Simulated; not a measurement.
**C₂H₄ClF: one molecule under many settings**

How do the results and run time of C₂H₄ClF respond when the settings are drawn wide?

Computed with an electronic-structure code, Gaussian basis. Level: the settings change from run to run.

### Step 1. The relaxed structure

The structure was relaxed beforehand with PBE0-D4 in a triple-zeta def2 set.

8 atoms, charge 0, spin multiplicity 1.

Atoms are counted from 1 here; the program's logs count them from 0.

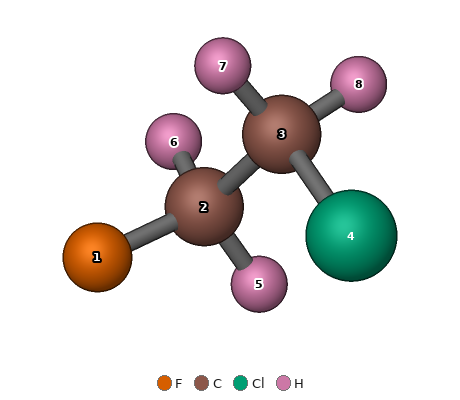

The structure; fluorine orange, carbon brown, chlorine teal, hydrogen pink; atoms are numbered from 1 in the order of the file.

Coordinates:

```mol
C2H4ClF
  3D, bonds by distance, orders not assigned

  8  7  0  0  0  0  0  0  0  0999 V2000
   -1.3258    0.4916    1.0229 F   0  0
   -0.1321    0.6640    0.3616 C   0  0
    0.3120   -0.6173   -0.2824 C   0  0
   -0.7474   -1.0953   -1.6277 Cl  0  0
   -0.2621    1.4549   -0.3818 H   0  0
    0.6207    0.9744    1.0954 H   0  0
    0.3082   -1.4327    0.4405 H   0  0
    1.3186   -0.4969   -0.6843 H   0  0
  1  2  8  0
  2  3  8  0
  3  4  8  0
  2  5  8  0
  2  6  8  0
  3  7  8  0
  3  8  8  0
M  END
```

### Step 2. SVWN5/def2-mTZVPP

This run has atoms shaken by 0.03 Å, the search for lower states set to off.

in.yaml

```yaml
crystal:
  periodic: [false, false, false]
  atoms:
    - {symbol: F, position_ang: [-1.287640, 0.520391, 1.080004]}
    - {symbol: C, position_ang: [-0.132088, 0.674616, 0.350089]}
    - {symbol: C, position_ang: [0.301156, -0.626359, -0.256795]}
    - {symbol: Cl, position_ang: [-0.819255, -1.129085, -1.639777]}
    - {symbol: H, position_ang: [-0.237259, 1.515564, -0.370686]}
    - {symbol: H, position_ang: [0.653352, 0.944698, 1.102257]}
    - {symbol: H, position_ang: [0.266875, -1.362607, 0.472338]}
    - {symbol: H, position_ang: [1.329278, -0.593876, -0.655235]}
basis:
  gaussian: {orbitals: def2-mTZVPP}
hamiltonian: {xc: {name: SVWN5}}
scf: {lower_state_search: off}
```

Launch:

```
> dft run in.yaml --threads 4 --pin off --events-out ev --progress --plain --max-ram 10444MiB
```

Standard output:

```text
Functional definition: SVWN5
  name "SVWN5"
  cite "Dirac, Proc. Camb. Phil. Soc. 26, 376 (1930) doi:10.1017/S0305004100016108"
  cite "Slater, Phys. Rev. 81, 385 (1951) doi:10.1103/PhysRev.81.385"
  cite "Vosko, Wilk & Nusair, Can. J. Phys. 58, 1200 (1980) doi:10.1139/p80-159"
  exchange = slater_x
  correlation = vwn5_c
these checks for a lower state are left out or cut short: stability, starts, cluster_reference, orbital_swaps, neighbouring_geometries, increment
1014 factors; their error is unknown
mean field evaluation 1: about -17296.3262 eV, gradient 5.5e1 eV
mean field evaluation 2: about -17285.6129 eV, gradient 8.3e1 eV
mean field evaluation 4: about -17302.9951 eV, gradient 5.0e0 eV
mean field evaluation 8: about -17303.0499 eV, gradient 1.5e-1 eV
mean field evaluation 16: about -17303.0277 eV, gradient 1.3e-4 eV
mean field -17303.02768379 eV, -635.8745389660 hartree, gradient 4.8e-6 eV, S^2 0.000000; 0 other end points of the search recorded, 0 dependent functions left out
reference -17303.02771096 eV, -635.8745399644 hartree; 21, 21 occupied and 88, 88 virtual orbitals, 1014 factors
Total energy: -17303.02771096 eV, -635.8745399644 hartree
Checks for a lower state left out: stability, starts, cluster_reference, orbital_swaps, neighbouring_geometries, increment
```

Run time: 0.2 s. Hardware: 4 threads of Intel Xeon 6975P-C, shared host.

### Step 3. PBE0-DH/x2c-TZVPPall

Set apart from the defaults: finite nuclei.

in.yaml

```yaml
crystal:
  periodic: [false, false, false]
  atoms:
    - {symbol: F, position_ang: [-1.325794, 0.491620, 1.022931]}
    - {symbol: C, position_ang: [-0.132126, 0.664012, 0.361593]}
    - {symbol: C, position_ang: [0.312013, -0.617262, -0.282365]}
    - {symbol: Cl, position_ang: [-0.747388, -1.095274, -1.627743]}
    - {symbol: H, position_ang: [-0.262146, 1.454939, -0.381804]}
    - {symbol: H, position_ang: [0.620731, 0.974422, 1.095437]}
    - {symbol: H, position_ang: [0.308192, -1.432691, 0.440471]}
    - {symbol: H, position_ang: [1.318617, -0.496867, -0.684320]}
basis:
  gaussian: {orbitals: x2c-TZVPPall, nuclear_model: gaussian}
hamiltonian: {xc: {name: PBE0-DH}}
output: {forces: true}
```

Same command.

Standard output, cut to the lines that bear on the results:

```text
Functional definition: PBE0-DH
  name "PBE0-DH"
  cite "Brémond & Adamo, J. Chem. Phys. 135, 024106 (2011) doi:10.1063/1.3604569"
  cite "Perdew, Burke & Ernzerhof, Phys. Rev. Lett. 77, 3865 (1996) doi:10.1103/PhysRevLett.77.3865"
[...]
1151 factors; integrals over basis functions are off by at most 9.5e-4 eV
[...]
mean field -17409.98502777 eV, -639.8051488587 hartree, gradient 2.5e-6 eV, S^2 0.000000; 0 other end points of the search recorded, 0 dependent functions left out
8 core orbitals not correlated: weight in the atoms' cores, before any rotation towards them, 1.000 or more for the frozen orbitals, at most 0.000 for the correlated occupied ones
reference -17409.98504317 eV, -639.8051494247 hartree; 13, 13 occupied and 170, 170 virtual orbitals, 1151 factors
second order -25.79657469 eV of doubles, -0.00000000 eV of singles
[...]
Total energy: -17413.20961500 eV, -639.9236502539 hartree
Relativity: scalar
Atom 0 at    -1.325794     0.491620     1.022931 Å, force     0.251529     0.022367    -0.143904 eV/Å
Atom 1 at    -0.132126     0.664012     0.361593 Å, force    -0.072252     0.048547     0.049644 eV/Å
Atom 2 at     0.312013    -0.617262    -0.282365 Å, force     0.009197    -0.057304    -0.004614 eV/Å
Atom 3 at    -0.747388    -1.095274    -1.627743 Å, force     0.106306     0.065411     0.146538 eV/Å
Atom 4 at    -0.262146     1.454939    -0.381804 Å, force     0.008509    -0.137090     0.125204 eV/Å
Atom 5 at     0.620731     0.974422     1.095437 Å, force    -0.137691    -0.054825    -0.116057 eV/Å
Atom 6 at     0.308192    -1.432691     0.440471 Å, force    -0.007332     0.125704    -0.111870 eV/Å
Atom 7 at     1.318617    -0.496867    -0.684320 Å, force    -0.158267    -0.012808     0.055059 eV/Å
Dipole moment:     0.534981     0.137994     0.113134 e Å
```

Wall time 3.3 s (4 threads of Intel Xeon 6975P-C, shared host); peak memory 0.62 GiB.

Largest force 0.291 eV/Å, dipole 2.71 D.

### Step 4. r2SCAN0/6-31++G**

Set apart from the defaults: density fitting with def2-universal-jkfit, D3(BJ) dispersion.

in.yaml, as its differences from that of step 3:

```diff
@@ -12,4 +12,4 @@
 basis:
-  gaussian: {orbitals: x2c-TZVPPall, nuclear_model: gaussian}
-hamiltonian: {xc: {name: PBE0-DH}}
+  gaussian: {orbitals: "6-31++G**", fitting: {mean_field: def2-universal-jkfit}}
+hamiltonian: {xc: {name: r2SCAN0}, dispersion: d3bj}
 output: {forces: true}
```

The command is unchanged.

Standard output, cut to the lines that bear on the results:

```text
Warning: the engine holds no damping parameters fitted to this dispersion correction and functional, so the run takes those fitted to r2scan0 beside the three-body term, which d3bj leaves out (hamiltonian.dispersion, under Limitations)
Functional definition: r2SCAN0
  name "r2SCAN0"
  cite "Bursch, Neugebauer, Ehlert & Grimme, J. Chem. Phys. 156, 134105 (2022) doi:10.1063/5.0086040"
  cite "Furness, Kaplan, Ning, Perdew & Sun, J. Phys. Chem. Lett. 11, 8208 (2020) doi:10.1021/acs.jpclett.0c02405"
  cite "Furness, Kaplan, Ning, Perdew & Sun, J. Phys. Chem. Lett. 11, 9248 (2020) doi:10.1021/acs.jpclett.0c03077"
  parent r2scan
[...]
427 factors; integrals over basis functions are off by at most 2.1e-1 eV
[...]
mean field -17374.61144886 eV, -638.5051938110 hartree, gradient 4.6e-5 eV, S^2 0.000000; 0 other end points of the search recorded, 0 dependent functions left out
[...]
reference -17374.61147037 eV, -638.5051946014 hartree; 21, 21 occupied and 83, 83 virtual orbitals, 427 factors
Total energy: -17374.65213128 eV, -638.5066888623 hartree
Atom 0 at    -1.325794     0.491620     1.022931 Å, force    -0.103064    -0.040444     0.046929 eV/Å
Atom 1 at    -0.132126     0.664012     0.361593 Å, force     0.261138     0.193176    -0.089666 eV/Å
Atom 2 at     0.312013    -0.617262    -0.282365 Å, force     0.125654    -0.075779     0.123077 eV/Å
Atom 3 at    -0.747388    -1.095274    -1.627743 Å, force    -0.092613    -0.036874    -0.108785 eV/Å
Atom 4 at    -0.262146     1.454939    -0.381804 Å, force    -0.023355    -0.070649     0.083490 eV/Å
Atom 5 at     0.620731     0.974422     1.095437 Å, force    -0.098461    -0.045880    -0.053599 eV/Å
Atom 6 at     0.308192    -1.432691     0.440471 Å, force    -0.001157     0.069934    -0.038774 eV/Å
Atom 7 at     1.318617    -0.496867    -0.684320 Å, force    -0.068142     0.006516     0.037328 eV/Å
Dipole moment:     0.590488     0.155163     0.130651 e Å
```

Run time: 0.75 s. Hardware: 4 threads of Intel Xeon 6975P-C, shared host.

Largest force 0.337 eV/Å, dipole 3.00 D.

### Step 5. wPBEh/aug-pcseg-2

Options: charge +1, multiplicity 2, high accuracy.

in.yaml, as its differences from that of step 4:

```diff
@@ -12,4 +12,6 @@
 basis:
-  gaussian: {orbitals: "6-31++G**", fitting: {mean_field: def2-universal-jkfit}}
-hamiltonian: {xc: {name: r2SCAN0}, dispersion: d3bj}
-output: {forces: true}
+  gaussian: {orbitals: aug-pcseg-2}
+total_charge: 1
+magnetization: {spin_polarized: true, initial_magnetization: 1}
+hamiltonian: {xc: {name: wPBEh}}
+accuracy: high
```

Same command.

Standard output, cut to the lines that bear on the results:

```text
Functional definition: wPBEh
  name "wPBEh"
  cite "Heyd, Scuseria & Ernzerhof, J. Chem. Phys. 118, 8207 (2003) doi:10.1063/1.1564060"
  cite "Krukau, Vydrov, Izmaylov & Scuseria, J. Chem. Phys. 125, 224106 (2006) doi:10.1063/1.2404663"
  cite "Heyd & Scuseria, J. Chem. Phys. 120, 7274 (2004) doi:10.1063/1.1668634"
  cite "Ernzerhof & Perdew, J. Chem. Phys. 109, 3313 (1998) doi:10.1063/1.476928"
  cite "Perdew, Burke & Ernzerhof, Phys. Rev. Lett. 77, 3865 (1996) doi:10.1103/PhysRevLett.77.3865"
  parent pbe
[...]
4253 factors; integrals over basis functions are off by at most 3.6e-9 eV
168 factors; integrals over basis functions are off by at most 1.2e-9 eV
[...]
mean field -17361.87527982 eV, -638.0371482317 hartree, gradient 9.6e-8 eV, S^2 0.753875; 5 other end points of the search recorded, 0 dependent functions left out
reference -17361.87528724 eV, -638.0371485044 hartree; 21, 20 occupied and 259, 260 virtual orbitals, 4253 factors
Total energy: -17361.87528724 eV, -638.0371485044 hartree
```

Run time: 78 s. Hardware: 4 threads of Intel Xeon 6975P-C, shared host; peak memory 2.8 GiB.

⟨S²⟩ 0.754.

### Step 6. RPBE/def2-mTZVP

Options: coordinates scaled by 1.12, relativity set to scalar.

in.yaml

```yaml
crystal:
  periodic: [false, false, false]
  atoms:
    - {symbol: F, position_ang: [-1.484889, 0.550615, 1.145682]}
    - {symbol: C, position_ang: [-0.147981, 0.743693, 0.404984]}
    - {symbol: C, position_ang: [0.349454, -0.691333, -0.316249]}
    - {symbol: Cl, position_ang: [-0.837075, -1.226707, -1.823073]}
    - {symbol: H, position_ang: [-0.293604, 1.629532, -0.427621]}
    - {symbol: H, position_ang: [0.695219, 1.091352, 1.226890]}
    - {symbol: H, position_ang: [0.345175, -1.604613, 0.493327]}
    - {symbol: H, position_ang: [1.476851, -0.556491, -0.766438]}
basis:
  gaussian: {orbitals: def2-mTZVP}
hamiltonian: {xc: {name: RPBE}, pseudopotentials: {relativity: scalar}}
output: {forces: true}
```

The command is unchanged.

Standard output, cut to the lines that bear on the results:

```text
Functional definition: RPBE
  name "RPBE"
  cite "Hammer, Hansen & Nørskov, Phys. Rev. B 59, 7413 (1999) doi:10.1103/PhysRevB.59.7413"
  cite "Perdew, Burke & Ernzerhof, Phys. Rev. Lett. 77, 3865 (1996) doi:10.1103/PhysRevLett.77.3865"
[...]
916 factors; their error is unknown
[...]
mean field -17414.74926410 eV, -639.9802313148 hartree, gradient 1.9e-5 eV, S^2 0.000000; 0 other end points of the search recorded, 0 dependent functions left out
[...]
reference -17414.74930088 eV, -639.9802326663 hartree; 21, 21 occupied and 70, 70 virtual orbitals, 916 factors
Total energy: -17414.74930088 eV, -639.9802326663 hartree
Relativity: scalar
Atom 0 at    -1.484889     0.550615     1.145682 Å, force     2.880041     0.376522    -1.559654 eV/Å
Atom 1 at    -0.147981     0.743693     0.404984 Å, force    -0.004650     0.026418    -0.218560 eV/Å
Atom 2 at     0.349454    -0.691333    -0.316249 Å, force     0.502185     0.137603     0.919941 eV/Å
Atom 3 at    -0.837075    -1.226707    -1.823073 Å, force     1.387204     0.651818     1.740315 eV/Å
Atom 4 at    -0.293604     1.629532    -0.427621 Å, force     0.152023    -2.155153     1.995908 eV/Å
Atom 5 at     0.695219     1.091352     1.226890 Å, force    -2.046895    -0.928865    -1.780927 eV/Å
Atom 6 at     0.345175    -1.604613     0.493327 Å, force    -0.152126     2.135172    -2.008437 eV/Å
Atom 7 at     1.476851    -0.556491    -0.766438 Å, force    -2.717782    -0.243515     0.911414 eV/Å
Dipole moment:     0.648805     0.171479     0.124267 e Å
```

Run time: 0.4 s. Hardware: 4 threads of Intel Xeon 6975P-C, shared host.

Largest force 3.297 eV/Å, dipole 3.28 D.

(Continued in part 2 of 2.)
